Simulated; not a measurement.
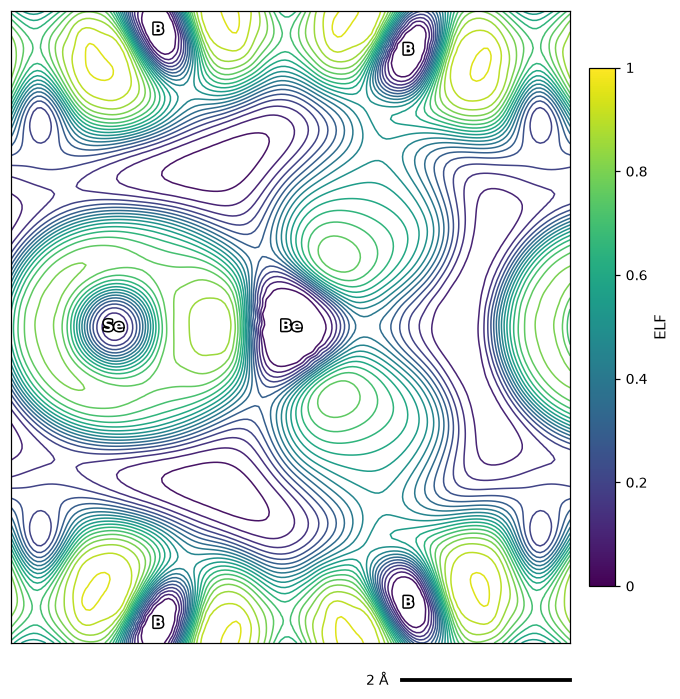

The picture shows: BeB5Se3. ELF on the (101) plane of the conventional cell.

Space group P-62m; a structure generated by program, which may or may not match a known phase; computed without spin polarisation.

Theory: DFT PBE, scalar-relativistic, plane waves, PAW.

In a PAW calculation such maps are meaningful between the atoms, not at the nuclei.

```yaml
crystal:
  lattice:
    - [5.93304, 0.00000, 0.00000]
    - [-2.96652, 5.13817, 0.00000]
    - [0.00000, 0.00000, 4.45321]
  atoms:
    - { symbol: Be, position: [0.00000, 0.00000, 0.00000] }
    - { symbol: B, position: [0.53100, 0.00000, 0.50000] }
    - { symbol: B, position: [0.00000, 0.53100, 0.50000] }
    - { symbol: B, position: [0.46900, 0.46900, 0.50000] }
    - { symbol: B, position: [0.33333, 0.66667, 0.50000] }
    - { symbol: B, position: [0.66667, 0.33333, 0.50000] }
    - { symbol: Se, position: [0.64538, 0.00000, 0.00000] }
    - { symbol: Se, position: [0.00000, 0.64538, 0.00000] }
    - { symbol: Se, position: [0.35462, 0.35462, 0.00000] }
```

Interpret the plot.

Answer.
- Atoms in the plane: Be, B and Se.
- Atoms just off the plane (B, 0.6 Å away) can leave unmarked features too.
- Be–Se (2.10 Å): the ELF peaks at about 0.90 between the atoms.
- The ELF also peaks beside Se, away from the bonds: lone-pair regions.

Does the calculation make it a metal, or give it a gap?

Answer. It is metallic or semimetallic at this level of theory: no gap opens.

Time and hardware: the PBE cell relaxation behind this (9 atoms in its input) took 30 s (wall time) on one thread of AMD EPYC 9R45 (Zen 5), with a peak memory of 0.52 GiB. The command was `dft run input.yaml --threads 1 --pin off --max-ram 2560MiB --backend cpu --events-out ev --progress --plain --runs-dir out`. The host was shared with other jobs. The program was a development build.
